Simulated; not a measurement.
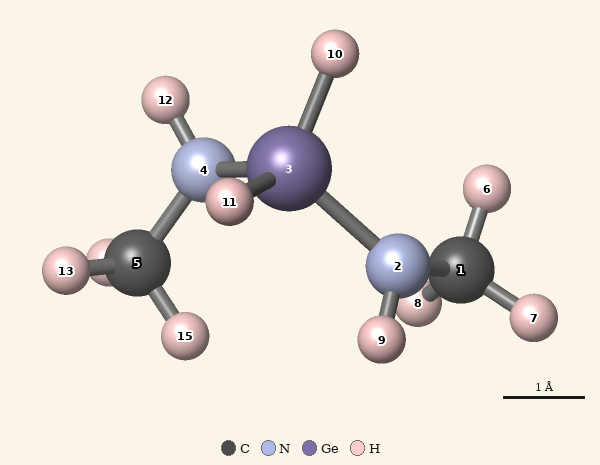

Fig. 1: The input geometry (ball-and-stick view, seen at a tilt; atoms are numbered from 1 in the order of the input). Sticks mark near contacts. Bond lengths as drawn: C–H 1.09 to 1.10 Å, C–N 1.45 Å, Ge–H 1.54 to 1.55 Å, Ge–N 1.83 to 1.84 Å and H–N 1.01 Å.

**Molecular dynamics of C2H10GeN2 (part 1 of 2)**

C2H10GeN2, computed with RKS BLYP-d3bjatm/def2-SVP.

The geometry comes from this level: PBE0-D4/def2-TZVP. Figures and captions count atoms from 1; the log counts them from 0 in places.

Input file
```yaml
crystal:
  periodic: [false, false, false]
  atoms:
    - {symbol: C, position_ang: [-1.670622, 1.121202, 0.781048]}
    - {symbol: N, position_ang: [-0.251799, 1.193921, 1.063471]}
    - {symbol: Ge, position_ang: [0.766883, -0.322617, 1.037159]}
    - {symbol: N, position_ang: [0.410853, -1.300418, -0.478530]}
    - {symbol: C, position_ang: [0.820221, -0.786335, -1.767835]}
    - {symbol: H, position_ang: [-2.121598, 0.320932, 1.374097]}
    - {symbol: H, position_ang: [-2.164590, 2.052776, 1.073167]}
    - {symbol: H, position_ang: [-1.915153, 0.918554, -0.270325]}
    - {symbol: H, position_ang: [0.190354, 2.001687, 0.652620]}
    - {symbol: H, position_ang: [0.374231, -1.242935, 2.205172]}
    - {symbol: H, position_ang: [2.227303, 0.178061, 1.130934]}
    - {symbol: H, position_ang: [0.572122, -2.292461, -0.385610]}
    - {symbol: H, position_ang: [1.901497, -0.845013, -1.962542]}
    - {symbol: H, position_ang: [0.305708, -1.314482, -2.576612]}
    - {symbol: H, position_ang: [0.532790, 0.266329, -1.846814]}
basis:
  gaussian: {orbitals: def2-SVP}
hamiltonian: {xc: {name: BLYP}, dispersion: d3bjatm}
md: {timestep: 0.5 fs, n_steps: 30, ensemble: nvt_langevin, temperature: 500, initial_velocities: maxwell_boltzmann, friction: 0.01, seed: 532}
```

Launched with:
```bash
dft run in.yaml --threads 4 --pin off --events-out ev --progress --plain --max-ram 11315MiB
```

The program's output
```
Functional definition: BLYP
  name "BLYP"
  cite "Becke, Phys. Rev. A 38, 3098 (1988) doi:10.1103/PhysRevA.38.3098"
  cite "Lee, Yang & Parr, Phys. Rev. B 37, 785 (1988) doi:10.1103/PhysRevB.37.785"
  parameter beta = 0.0042
  parameter a = 0.04918
  parameter b = 0.132
  parameter c = 0.2533
  parameter d = 0.349
  exchange = b88_x(beta = beta)
  correlation = lyp_c(a = a, b = b, c = c, d = d)
1591 factors; their error is unknown
mean field evaluation 1: about -61703.8352 eV, gradient 9.3e1 eV
mean field evaluation 2: about -61612.1529 eV, gradient 2.0e2 eV
mean field evaluation 4: about -61722.4025 eV, gradient 1.6e1 eV
mean field evaluation 8: about -61722.9430 eV, gradient 6.6e-2 eV
mean field evaluation 16: about -61722.8499 eV, gradient 1.4e-4 eV
mean field -61722.84991731 eV, -2268.2728972109 hartree, gradient 2.8e-5 eV, S^2 0.000000; 0 other end points of the search recorded, 0 dependent functions left out
the calculation of the forces begins
reference -61722.85028912 eV, -2268.2729108748 hartree; 34, 34 occupied and 104, 104 virtual orbitals, 1591 factors
md step     0: t =     0.00 fs  T =   466.7 K  F+E_penalty+E_count = -61723.50176592 eV  E_kin = 0.904820 eV  (29 SCF iters)
these checks for a lower state are left out or cut short: starts, cluster_reference, orbital_swaps, neighbouring_geometries, increment
1591 factors; their error is unknown
mean field -61722.85100699 eV, -2268.2729372557 hartree, gradient 2.5e-5 eV, S^2 0.000000; 0 other end points of the search recorded, 0 dependent functions left out
the calculation of the forces begins
reference -61722.85137936 eV, -2268.2729509403 hartree; 34, 34 occupied and 104, 104 virtual orbitals, 1591 factors
md step     1: t =     0.50 fs  T =   429.9 K  F+E_penalty+E_count = -61723.50280300 eV  E_kin = 0.833540 eV  (31 SCF iters)
[... from here on the SCF iterations and repeated set-up lines of each step are left out, up to the last step ...]
md step     2: t =     1.00 fs  T =   395.3 K  F+E_penalty+E_count = -61723.46213761 eV  E_kin = 0.766488 eV  (31 SCF iters)
md step     3: t =     1.50 fs  T =   361.1 K  F+E_penalty+E_count = -61723.39940624 eV  E_kin = 0.700113 eV  (31 SCF iters)
md step     4: t =     2.00 fs  T =   341.1 K  F+E_penalty+E_count = -61723.33631375 eV  E_kin = 0.661392 eV  (32 SCF iters)
md step     5: t =     2.50 fs  T =   304.3 K  F+E_penalty+E_count = -61723.28147964 eV  E_kin = 0.589912 eV  (32 SCF iters)
md step     6: t =     3.00 fs  T =   287.0 K  F+E_penalty+E_count = -61723.24437064 eV  E_kin = 0.556397 eV  (32 SCF iters)
md step     7: t =     3.50 fs  T =   275.7 K  F+E_penalty+E_count = -61723.22773400 eV  E_kin = 0.534581 eV  (31 SCF iters)
md step     8: t =     4.00 fs  T =   262.5 K  F+E_penalty+E_count = -61723.22077728 eV  E_kin = 0.508907 eV  (31 SCF iters)
md step     9: t =     4.50 fs  T =   257.5 K  F+E_penalty+E_count = -61723.21511350 eV  E_kin = 0.499178 eV  (31 SCF iters)
md step    10: t =     5.00 fs  T =   251.5 K  F+E_penalty+E_count = -61723.20853245 eV  E_kin = 0.487610 eV  (31 SCF iters)
md step    11: t =     5.50 fs  T =   235.0 K  F+E_penalty+E_count = -61723.19709284 eV  E_kin = 0.455605 eV  (31 SCF iters)
md step    12: t =     6.00 fs  T =   243.5 K  F+E_penalty+E_count = -61723.17889555 eV  E_kin = 0.472211 eV  (31 SCF iters)
md step    13: t =     6.50 fs  T =   234.0 K  F+E_penalty+E_count = -61723.15514083 eV  E_kin = 0.453775 eV  (33 SCF iters)
md step    14: t =     7.00 fs  T =   240.3 K  F+E_penalty+E_count = -61723.12904579 eV  E_kin = 0.465932 eV  (30 SCF iters)
md step    15: t =     7.50 fs  T =   219.8 K  F+E_penalty+E_count = -61723.10366375 eV  E_kin = 0.426160 eV  (32 SCF iters)
md step    16: t =     8.00 fs  T =   215.4 K  F+E_penalty+E_count = -61723.08333528 eV  E_kin = 0.417661 eV  (31 SCF iters)
md step    17: t =     8.50 fs  T =   221.5 K  F+E_penalty+E_count = -61723.07190835 eV  E_kin = 0.429499 eV  (31 SCF iters)
md step    18: t =     9.00 fs  T =   215.6 K  F+E_penalty+E_count = -61723.06989463 eV  E_kin = 0.418076 eV  (32 SCF iters)
md step    19: t =     9.50 fs  T =   215.3 K  F+E_penalty+E_count = -61723.08289674 eV  E_kin = 0.417534 eV  (31 SCF iters)
md step    20: t =    10.00 fs  T =   237.6 K  F+E_penalty+E_count = -61723.10982530 eV  E_kin = 0.460708 eV  (31 SCF iters)
md step    21: t =    10.50 fs  T =   243.5 K  F+E_penalty+E_count = -61723.14012141 eV  E_kin = 0.472204 eV  (31 SCF iters)
md step    22: t =    11.00 fs  T =   237.4 K  F+E_penalty+E_count = -61723.16256922 eV  E_kin = 0.460362 eV  (31 SCF iters)
md step    23: t =    11.50 fs  T =   226.2 K  F+E_penalty+E_count = -61723.17005543 eV  E_kin = 0.438539 eV  (31 SCF iters)
md step    24: t =    12.00 fs  T =   217.6 K  F+E_penalty+E_count = -61723.16151854 eV  E_kin = 0.421946 eV  (32 SCF iters)
md step    25: t =    12.50 fs  T =   217.9 K  F+E_penalty+E_count = -61723.13726418 eV  E_kin = 0.422521 eV  (30 SCF iters)
md step    26: t =    13.00 fs  T =   207.3 K  F+E_penalty+E_count = -61723.10359988 eV  E_kin = 0.401941 eV  (31 SCF iters)
md step    27: t =    13.50 fs  T =   202.0 K  F+E_penalty+E_count = -61723.07005805 eV  E_kin = 0.391575 eV  (31 SCF iters)
md step    28: t =    14.00 fs  T =   205.1 K  F+E_penalty+E_count = -61723.04256558 eV  E_kin = 0.397688 eV  (31 SCF iters)
md step    29: t =    14.50 fs  T =   195.1 K  F+E_penalty+E_count = -61723.02533655 eV  E_kin = 0.378216 eV  (32 SCF iters)
these checks for a lower state are left out or cut short: starts, cluster_reference, orbital_swaps, neighbouring_geometries, increment
1591 factors; their error is unknown
mean field -61722.36345743 eV, -2268.2550201400 hartree, gradient 2.6e-5 eV, S^2 0.000000; 0 other end points of the search recorded, 0 dependent functions left out
the calculation of the forces begins
reference -61722.36382938 eV, -2268.2550338090 hartree; 34, 34 occupied and 104, 104 virtual orbitals, 1591 factors
1591 factors; their error is unknown
mean field evaluation 256: about -61720.4955 eV, gradient 2.6e1 eV
mean field -61722.36345743 eV, -2268.2550201400 hartree, gradient 3.2e-5 eV, S^2 0.000000; 1 other end points of the search recorded, 0 dependent functions left out
the calculation of the forces begins
reference -61722.36382938 eV, -2268.2550338090 hartree; 34, 34 occupied and 104, 104 virtual orbitals, 1591 factors
md step    30: t =    15.00 fs  T =   198.2 K  F+E_penalty+E_count = -61723.02275526 eV  E_kin = 0.384314 eV  (32 SCF iters)
```

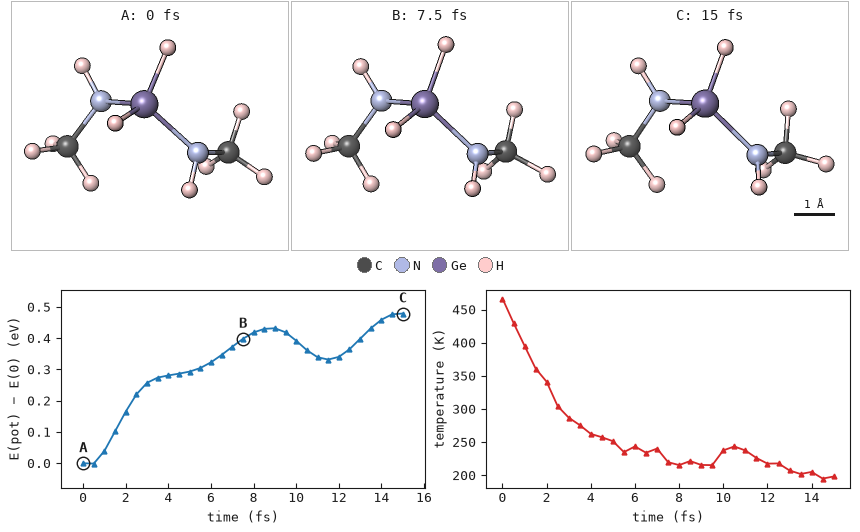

Fig. 2: Frames of the molecular dynamics (ball-and-stick, seen at a tilt) above the curves, on which the letters mark them. The trajectory kept here has 31 frames over 15 fs. The temperature starts at 467 K, ranges from 195 to 467 K and averages 217 K over the second half. The potential energy ends 0.479 eV above its first value. After an unweighted best fit of the last frame on the first, the root-mean-square displacement is 0.19 Å, and H9 has moved furthest (0.43 Å).

```
Total energy: -61723.02312721 eV, -2268.2792625574 hartree
Atom 0 at    -1.589798     1.128295     0.741633 Å, force     0.013127    -2.013616    -0.423928 eV/Å
Atom 1 at    -0.183356     1.261064     1.054896 Å, force    -0.114351    -0.402466     0.080279 eV/Å
Atom 2 at     0.729559    -0.337253     1.043762 Å, force     0.956811     1.430088     0.110128 eV/Å
Atom 3 at     0.444961    -1.309422    -0.449948 Å, force    -0.693500    -0.925630    -0.181964 eV/Å
Atom 4 at     0.731480    -0.799874    -1.753289 Å, force    -0.391900     0.873835    -1.661366 eV/Å
Atom 5 at    -1.951694     0.141878     1.180697 Å, force     0.273866     0.454775    -0.212595 eV/Å
Atom 6 at    -2.249750     1.813290     1.218805 Å, force    -0.780746     1.523188     0.462414 eV/Å
Atom 7 at    -1.849386     0.990205    -0.346812 Å, force     0.091781     0.498979     0.197425 eV/Å
Atom 8 at     0.325751     2.156758     1.045091 Å, force    -0.471156    -0.301161    -0.238344 eV/Å
Atom 9 at     0.336025    -1.291972     2.122373 Å, force    -0.260389    -0.552608     0.910043 eV/Å
Atom 10 at     2.149632     0.234974     1.047342 Å, force     0.732524    -0.008045     0.313843 eV/Å
Atom 11 at     0.711870    -2.295062    -0.337042 Å, force    -0.164242     0.028825    -0.017308 eV/Å
Atom 12 at     1.852340    -0.812692    -1.979939 Å, force    -0.727051     0.259733    -0.246064 eV/Å
Atom 13 at     0.175382    -1.415701    -2.563873 Å, force     0.733747     0.679697     0.733375 eV/Å
Atom 14 at     0.314469     0.296098    -1.861296 Å, force     0.801477    -1.545593     0.174061 eV/Å
Dipole moment:     0.025586    -0.018798    -0.069951 e Å
```

Trajectory as extended XYZ (Å, eV, eV/Å), 14 of the 31 frames kept, from step=0 to step=30
```
15
Properties=species:S:1:pos:R:3:forces:R:3 step=0 time_fs=0.0 energy=-61723.50177 temperature=466.7
C    -1.6706    1.1212    0.7810    0.1163   0.0616   0.0356
N    -0.2518    1.1939    1.0635   -0.0575  -0.0662   0.3453
Ge    0.7669   -0.3226    1.0372    0.3005  -0.1445   0.3372
N     0.4109   -1.3004   -0.4785   -0.3428   0.1680  -0.0358
C     0.8202   -0.7863   -1.7678   -0.0716  -0.0842   0.0971
H    -2.1216    0.3209    1.3741   -0.2663  -0.4026   0.2797
H    -2.1646    2.0528    1.0732   -0.3109   0.4690   0.1307
H    -1.9152    0.9186   -0.2703   -0.2014  -0.1126  -0.5477
H     0.1904    2.0017    0.6526    0.3353   0.5698  -0.2595
H     0.3742   -1.2429    2.2052   -0.0678  -0.1553   0.1909
H     2.2273    0.1781    1.1309    0.2631   0.1188   0.0440
H     0.5721   -2.2925   -0.3856    0.0745  -0.7055   0.0875
H     1.9015   -0.8450   -1.9625    0.5843  -0.0009  -0.1773
H     0.3057   -1.3145   -2.5766   -0.2365  -0.2472  -0.4685
H     0.5328    0.2663   -1.8468   -0.1191   0.5319  -0.0594
15
Properties=species:S:1:pos:R:3:forces:R:3 step=2 time_fs=1.0 energy=-61723.46214 temperature=395.3
C    -1.6650    1.1187    0.7768    0.6293  -1.4779  -0.0108
N    -0.2472    1.1995    1.0659    0.1691  -0.0410   0.2443
Ge    0.7639   -0.3235    1.0363    0.6142   0.0200   0.6741
N     0.4154   -1.2970   -0.4690   -0.2578  -0.6396  -0.4847
C     0.8130   -0.7866   -1.7670   -0.1256   0.3844  -0.5528
H    -2.1049    0.2851    1.3717   -0.0615   0.1166  -0.1359
H    -2.1420    2.0119    1.0654   -1.0645   1.7413   0.6456
H    -1.9080    0.9432   -0.2782   -0.1839  -0.2325  -0.5952
H     0.2197    2.0162    0.6843    0.0942   0.3485  -0.1609
H     0.3571   -1.2683    2.2004    0.0344   0.0234   0.0378
H     2.2433    0.1961    1.1087   -0.0471  -0.0241   0.0872
H     0.5855   -2.3055   -0.3794   -0.0513   0.0307   0.0397
H     1.9106   -0.8285   -1.9704    0.0805  -0.0481  -0.0759
H     0.2927   -1.3261   -2.6036    0.1460   0.1715   0.2499
H     0.5288    0.2971   -1.8535    0.0239  -0.3732   0.0376
15
Properties=species:S:1:pos:R:3:forces:R:3 step=5 time_fs=2.5 energy=-61723.28148 temperature=304.3
C    -1.6553    1.1114    0.7705    0.7724  -2.2914  -0.0655
N    -0.2382    1.2062    1.0703    0.3226   0.0596   0.0957
Ge    0.7588   -0.3249    1.0351    1.0312   0.1819   1.1580
N     0.4218   -1.2924   -0.4561   -0.1762  -1.6443  -1.1044
C     0.8011   -0.7878   -1.7647    0.0749   0.8543  -1.2295
H    -2.0865    0.2408    1.3697    0.1632   0.6972  -0.5982
H    -2.1301    1.9852    1.0670   -1.4443   2.2532   0.9355
H    -1.8990    0.9716   -0.2982   -0.0975  -0.3154  -0.3326
H     0.2568    2.0381    0.7314   -0.2383   0.0046  -0.0472
H     0.3284   -1.3083    2.1934    0.1898   0.2985  -0.1812
H     2.2627    0.2246    1.0745   -0.4084  -0.2160   0.1661
H     0.6139   -2.3212   -0.3733   -0.2320   0.8827   0.0192
H     1.9209   -0.8115   -1.9806   -0.5365  -0.1089   0.0576
H     0.2775   -1.3384   -2.6357    0.4677   0.5403   0.9656
H     0.5245    0.3301   -1.8638    0.1113  -1.1964   0.1609
```

Time and hardware: the run behind this (15 atoms in its input) needed 1.8 min (wall time) on 4 threads of AMD EPYC 7571. The host was shared, so the time is rough. The program was a development build.
